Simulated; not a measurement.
## HfHCl₃O: geometry relaxation

The run: geometry relaxation of HfHCl₃O. Method and program: RKS PBE0-D4/def2-SVP.

The input holds or restrains some coordinates. Forces given for the steps count only the free coordinates. Figures and captions count atoms from 1; the log counts them from 0 in places.

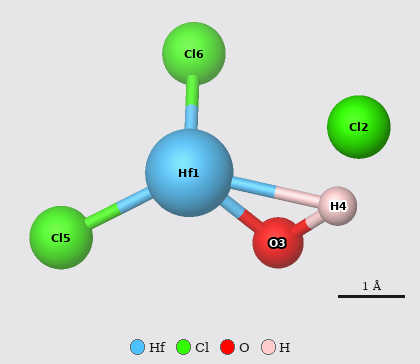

*The starting structure (ball-and-stick view, seen at a tilt; atoms are numbered from 1 in the order of the input). Sticks mark near contacts.*

Bond lengths as drawn: Cl–Hf 2.26 to 2.28 Å, Hf–O 1.80 Å, H–Hf 2.33 Å and H–O 1.27 Å.

Input:
```yaml
crystal:
  periodic: [false, false, false]
  atoms:
    - {symbol: Hf, position_ang: [0.426200, 0.560000, 0.208900]}
    - {symbol: Cl, position_ang: [-2.422000, -0.393600, 0.646300]}
    - {symbol: O, position_ang: [-0.233500, -0.284500, -1.233600]}
    - {symbol: H, position_ang: [-1.358200, -0.599700, -0.735500]}
    - {symbol: Cl, position_ang: [2.273100, 1.739100, -0.437600]}
    - {symbol: Cl, position_ang: [1.314400, -1.021300, 1.551500]}
basis:
  gaussian: {orbitals: def2-SVP}
hamiltonian: {xc: pbe0, dispersion: d4}
relax: {f_tol: 0.04, max_steps: 150, escape_saddle: false, constraints: [{distance: [1, 3]}, {distance: [0, 1]}, {distance: [2, 3]}]}
```

Run as:
```bash
dft run in.yaml --threads 8 --pin off --events-out ev --progress --plain --max-ram 19148MiB
```

Output:
```
Functional definition: PBE0
  name "PBE0"
  cite "Adamo & Barone, J. Chem. Phys. 110, 6158 (1999) doi:10.1063/1.478522"
  cite "Perdew, Burke & Ernzerhof, Phys. Rev. Lett. 77, 3865 (1996) doi:10.1103/PhysRevLett.77.3865"
  parent pbe
  parameter a = 0.25
  parameter kappa = 0.804
  parameter beta = 0.06672455060314922
  exchange = (1 - a)*pbe_x(kappa = kappa, mu = beta*pi^2/3) + a*exact_x
  correlation = pbe_c(beta = beta)
1052 factors; integrals over basis functions are off by at most 2.8e-4 eV
mean field evaluation 1: about -40907.9582 eV, gradient 6.0e1 eV
mean field evaluation 2: about -40806.1305 eV, gradient 2.2e2 eV
mean field evaluation 4: about -40915.1568 eV, gradient 6.1e0 eV
mean field evaluation 8: about -40915.2926 eV, gradient 1.4e-1 eV
mean field evaluation 16: about -40915.2926 eV, gradient 3.7e-5 eV
mean field -40915.29260702 eV, -1503.6092699267 hartree, gradient 3.7e-5 eV, S^2 0.000000; 0 other end points of the search recorded, 0 dependent functions left out
the calculation of the forces begins
reference -40915.29265852 eV, -1503.6092718190 hartree; 36, 36 occupied and 69, 69 virtual orbitals, 1052 factors
relax step   1: F+E_penalty+E_count = -40915.45514908 eV  Δ(F+E_penalty+E_count) = +0.000e0 eV  max|allowed force component| = 1.346e0 eV/Å  Δτ_max = 0.0000 Å  (28 SCF iters, accepted)
  distance Cl 1 - H 3 held at 1.755995 Å   reaction = +4.7426e-1 eV/Å
  distance Hf 0 - Cl 1 held at 3.035278 Å   reaction = +1.7401e0 eV/Å
  distance O 2 - H 3 held at 1.269805 Å   reaction = +1.9392e0 eV/Å
these checks for a lower state are left out or cut short: starts, cluster_reference, orbital_swaps, neighbouring_geometries, increment
1052 factors; integrals over basis functions are off by at most 2.9e-4 eV
mean field -40915.50241206 eV, -1503.6169801197 hartree, gradient 9.8e-6 eV, S^2 0.000000; 0 other end points of the search recorded, 0 dependent functions left out
the calculation of the forces begins
reference -40915.50246387 eV, -1503.6169820237 hartree; 36, 36 occupied and 69, 69 virtual orbitals, 1052 factors
relax step   2: F+E_penalty+E_count = -40915.65665026 eV  Δ(F+E_penalty+E_count) = -2.015e-1 eV  max|allowed force component| = 6.220e-1 eV/Å  Δτ_max = 0.1944 Å  (36 SCF iters, accepted)
  distance Cl 1 - H 3 held at 1.755995 Å   reaction = +6.3691e-1 eV/Å
  distance Hf 0 - Cl 1 held at 3.035278 Å   reaction = +1.2101e0 eV/Å
  distance O 2 - H 3 held at 1.269805 Å   reaction = +2.0437e0 eV/Å
these checks for a lower state are left out or cut short: starts, cluster_reference, orbital_swaps, neighbouring_geometries, increment
1052 factors; integrals over basis functions are off by at most 3.3e-4 eV
mean field evaluation 32: about -40915.6039 eV, gradient 6.6e-6 eV
mean field -40915.60390792 eV, -1503.6207100237 hartree, gradient 6.7e-6 eV, S^2 0.000000; 0 other end points of the search recorded, 0 dependent functions left out
the calculation of the forces begins
reference -40915.60395964 eV, -1503.6207119242 hartree; 36, 36 occupied and 69, 69 virtual orbitals, 1052 factors
relax step   3: F+E_penalty+E_count = -40915.75526929 eV  Δ(F+E_penalty+E_count) = -9.862e-2 eV  max|allowed force component| = 4.509e-1 eV/Å  Δτ_max = 0.1945 Å  (38 SCF iters, accepted)
  distance Cl 1 - H 3 held at 1.755995 Å   reaction = +4.8340e-1 eV/Å
  distance Hf 0 - Cl 1 held at 3.035278 Å   reaction = +1.5625e0 eV/Å
  distance O 2 - H 3 held at 1.269805 Å   reaction = +1.9632e0 eV/Å
these checks for a lower state are left out or cut short: starts, cluster_reference, orbital_swaps, neighbouring_geometries, increment
1052 factors; integrals over basis functions are off by at most 3.4e-4 eV
mean field -40915.65674800 eV, -1503.6226518609 hartree, gradient 3.8e-5 eV, S^2 0.000000; 0 other end points of the search recorded, 0 dependent functions left out
the calculation of the forces begins
reference -40915.65679948 eV, -1503.6226537525 hartree; 36, 36 occupied and 69, 69 virtual orbitals, 1052 factors
relax step   4: F+E_penalty+E_count = -40915.80727817 eV  Δ(F+E_penalty+E_count) = -5.201e-2 eV  max|allowed force component| = 1.924e-1 eV/Å  Δτ_max = 0.1995 Å  (32 SCF iters, accepted)
  distance Cl 1 - H 3 held at 1.755995 Å   reaction = +3.6430e-1 eV/Å
  distance Hf 0 - Cl 1 held at 3.035278 Å   reaction = +1.7842e0 eV/Å
  distance O 2 - H 3 held at 1.269805 Å   reaction = +1.9620e0 eV/Å
these checks for a lower state are left out or cut short: starts, cluster_reference, orbital_swaps, neighbouring_geometries, increment
1052 factors; integrals over basis functions are off by at most 3.4e-4 eV
mean field -40915.67253264 eV, -1503.6232319356 hartree, gradient 1.7e-5 eV, S^2 0.000000; 0 other end points of the search recorded, 0 dependent functions left out
the calculation of the forces begins
reference -40915.67258388 eV, -1503.6232338188 hartree; 36, 36 occupied and 69, 69 virtual orbitals, 1052 factors
relax step   5: F+E_penalty+E_count = -40915.82280405 eV  Δ(F+E_penalty+E_count) = -1.553e-2 eV  max|allowed force component| = 3.355e-2 eV/Å  Δτ_max = 0.1297 Å  (31 SCF iters, accepted)
  distance Cl 1 - H 3 held at 1.755995 Å   reaction = +2.9330e-1 eV/Å
  distance Hf 0 - Cl 1 held at 3.035278 Å   reaction = +1.9568e0 eV/Å
  distance O 2 - H 3 held at 1.269805 Å   reaction = +1.9272e0 eV/Å
1052 factors; integrals over basis functions are off by at most 3.4e-4 eV
mean field evaluation 64: about -40915.6725 eV, gradient 1.4e-4 eV
```

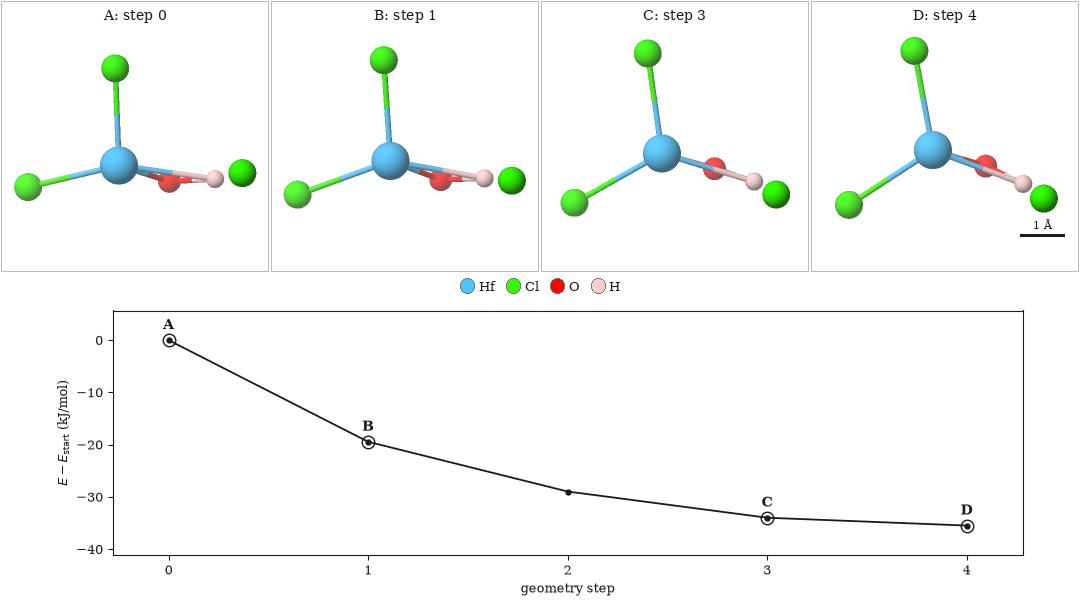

*Frames of the restrained relaxation (ball-and-stick view, seen at a tilt) above the curves, on which the letters mark them (the first geometry is step 0 here and step 1 in the log).*

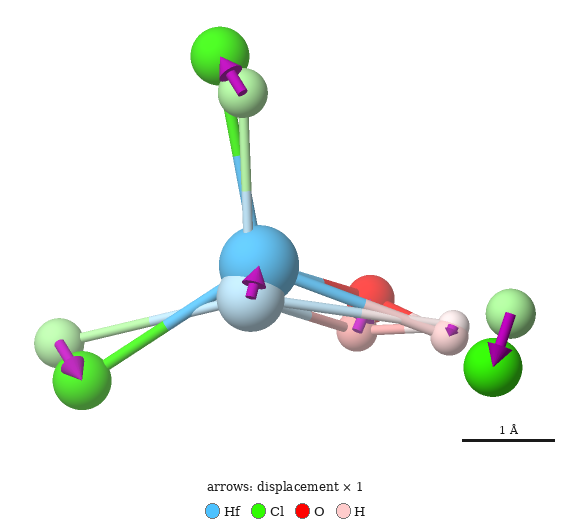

*Start (faint) and end (solid) with the displacements as pink arrows, at true length (ball-and-stick view, seen at a tilt). The two geometries are laid on each other by the best rigid fit.*

The energy falls by 35.5 kJ/mol in 4 geometry steps. Largest force component: 1.3 eV/Å at the start, 0.034 eV/Å at the end. The largest move after the best rigid fit is that of Cl2, 0.62 Å. Largest moves by element: Cl 0.62 Å, O 0.39 Å, Hf 0.38 Å, H 0.12 Å. Among the contacts that change: Hf1–Cl6 2.257 → 2.336 Å, Hf1–Cl5 2.285 → 2.338 Å, Hf1–H4 2.328 → 2.281 Å, Hf1–O3 1.797 → 1.835 Å. Among the angles that change: H4–Hf1–Cl6 101.2° → 120.9°, H4–Hf1–Cl5 139.6° → 123.1°, Cl5–Hf1–Cl6 102.2° → 112.6°. (Atoms are counted from 1 in the order of the input.)

```
mean field -40915.67253264 eV, -1503.6232319356 hartree, gradient 1.7e-5 eV, S^2 0.000000; 1 other end points of the search recorded, 0 dependent functions left out
the calculation of the forces begins
reference -40915.67258388 eV, -1503.6232338188 hartree; 36, 36 occupied and 69, 69 virtual orbitals, 1052 factors
Total energy: -40915.82285529 eV, -1503.6287561911 hartree
Atom 0 at     0.526430     0.199367     0.295879 Å, force    -1.978553     0.014581     0.076441 eV/Å
Atom 1 at    -2.506983     0.188448     0.401708 Å, force     2.120954    -0.098099    -0.273872 eV/Å
Atom 2 at    -0.183637    -0.668228    -1.156968 Å, force    -1.814702     0.259828     0.560249 eV/Å
Atom 3 at    -1.376441    -0.474918    -0.766768 Å, force     1.645059    -0.164958    -0.368709 eV/Å
Atom 4 at     1.790975     2.040556    -0.395079 Å, force     0.003507     0.003882     0.002332 eV/Å
Atom 5 at     1.749657    -1.285225     1.621227 Å, force     0.023736    -0.015235     0.003560 eV/Å
Dipole moment:     0.236906     0.227380     0.339683 e Å
```

Trajectory as extended XYZ (Å, eV, eV/Å), 5 frames, from step=1 to step=5:
```
6
Properties=species:S:1:pos:R:3:forces:R:3 step=1 energy=-40915.45515
Hf    0.4262    0.5600    0.2089   -2.1241   0.1681   0.9854
Cl   -2.4220   -0.3936    0.6463    1.5157   0.5725  -0.7051
O    -0.2335   -0.2845   -1.2336   -2.1508  -1.2163  -0.5856
H    -1.3582   -0.5997   -0.7355    1.4738   0.6402  -0.1270
Cl    2.2731    1.7391   -0.4376    0.7271   0.7854  -0.3671
Cl    1.3144   -1.0213    1.5515    0.5583  -0.9499   0.7994
6
Properties=species:S:1:pos:R:3:forces:R:3 step=2 energy=-40915.65665
Hf    0.4441    0.4548    0.2448   -0.8239  -0.2874   0.1396
Cl   -2.4909   -0.2449    0.5749    1.8794   0.4007  -0.4989
O    -0.2279   -0.3475   -1.2535   -1.7023  -0.6612   0.8202
H    -1.3487   -0.5973   -0.7114    1.3713   0.6251  -0.5424
Cl    2.1982    1.8939   -0.4871   -0.6220  -0.2507   0.2684
Cl    1.4252   -1.1590    1.6324   -0.1025   0.1736  -0.1869
6
Properties=species:S:1:pos:R:3:forces:R:3 step=3 energy=-40915.75527
Hf    0.5064    0.3415    0.2296   -1.3596  -0.0080   0.1382
Cl   -2.4824   -0.0831    0.5448    2.0364   0.2579  -0.4968
O    -0.2008   -0.4977   -1.2379   -1.7436  -0.1595   0.7850
H    -1.3621   -0.5440   -0.7265    1.5067   0.1920  -0.5124
Cl    2.0516    2.0190   -0.4610   -0.4509  -0.3815   0.2045
Cl    1.4874   -1.2357    1.6510    0.0109   0.0990  -0.1185
6
Properties=species:S:1:pos:R:3:forces:R:3 step=4 energy=-40915.80728
Hf    0.5072    0.2790    0.2772   -1.7049  -0.1316   0.0474
Cl   -2.5173    0.0862    0.4452    2.0880   0.0320  -0.3183
O    -0.1851   -0.6039   -1.1747   -1.8016   0.1055   0.6741
H    -1.3753   -0.5284   -0.7388    1.6378   0.0694  -0.4445
Cl    1.9188    2.0334   -0.4158   -0.1924  -0.1628   0.0756
Cl    1.6517   -1.2663    1.6069   -0.0269   0.0874  -0.0343
6
Properties=species:S:1:pos:R:3:forces:R:3 step=5 energy=-40915.82280
Hf    0.5264    0.1994    0.2959   -1.9786   0.0146   0.0764
Cl   -2.5070    0.1884    0.4017    2.1210  -0.0981  -0.2739
O    -0.1836   -0.6682   -1.1570   -1.8147   0.2598   0.5602
H    -1.3764   -0.4749   -0.7668    1.6451  -0.1650  -0.3687
Cl    1.7910    2.0406   -0.3951    0.0035   0.0039   0.0023
Cl    1.7497   -1.2852    1.6212    0.0237  -0.0152   0.0036
```

Results in brief:

```csv
quantity,value
outcome,converged under the restraints of the input
total energy,−40915.8229 eV
mean-field energy,−40915.6726 eV
dispersion energy,−0.1503 eV
SCF solution under orbital rotations,stable
"largest force (length of the vector) at the end, held atoms and coordinates included",2.141 eV/Å
dipole moment,2.27 D
hardware,"8 threads of Oxide Virtual Turin-like, 27 GiB of memory available, shared host"
wall time,10 s (CPU time 46 s)
peak memory,0.28 GiB
```
